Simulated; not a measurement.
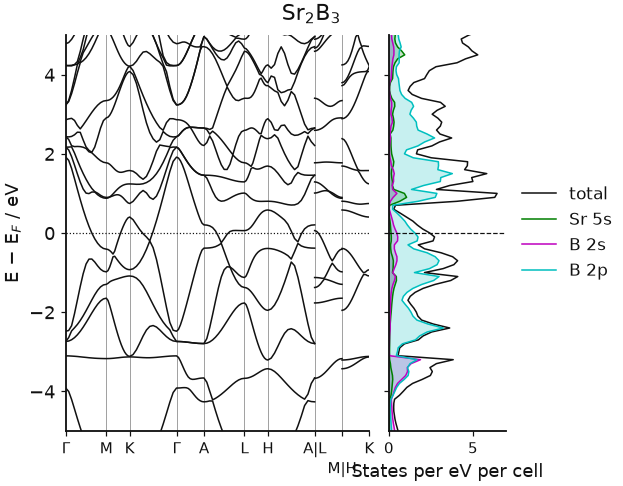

Band structure and density of states. Energies are counted from the Fermi level. The partial curves are projected on Löwdin-orthogonalised atomic shells; they sum to less than the total at higher energies, where shells without a projector contribute.

Structure: Sr2B3, space group P-6m2 (No. 187), 5 atoms in the cell; a = 4.60 Å, b = 4.60 Å, c = 5.89 Å, α = 90.00°, β = 90.00°, γ = 120.00°.

Computed with an electronic-structure code: DFT PBE, scalar-relativistic, plane waves, PAW, no spin polarisation, 12×12×6 k mesh, 420 eV cutoff, Gaussian smearing of 0.1 eV.

**Is there a gap at the Fermi level?**

A metal: 1 band crosses the Fermi level along this path.

**What is the density of states at the Fermi level?**

The density of states at the Fermi level is about 2.3 per eV and cell (mean within 0.25 eV), or 0.46 per atom.

**Which levels at L lie nearest to the Fermi level?**

At L the nearest levels lie 1.12 eV below and 0.06 eV above the Fermi level.

**What carries the states at the Fermi level?**

By projected weight, the states within 0.3 eV of the Fermi level are B 2p (70 %) and B 2s (20 %).

The structure is an invented one, so it need not be a known or stable phase. The starting guess was a poor one.

Run time: the PBE single point behind this (5 atoms in its input) took 3.1 min of wall time on one thread of Intel Xeon Platinum 8259CL (Skylake/Cascade Lake), with a peak memory of 0.57 GiB. Launch command: `dft run input.yaml --threads 1 --pin off --max-ram 2560MiB --backend cpu --events-out ev --progress --plain --runs-dir out`. The host was shared with other jobs. The program was a development build.
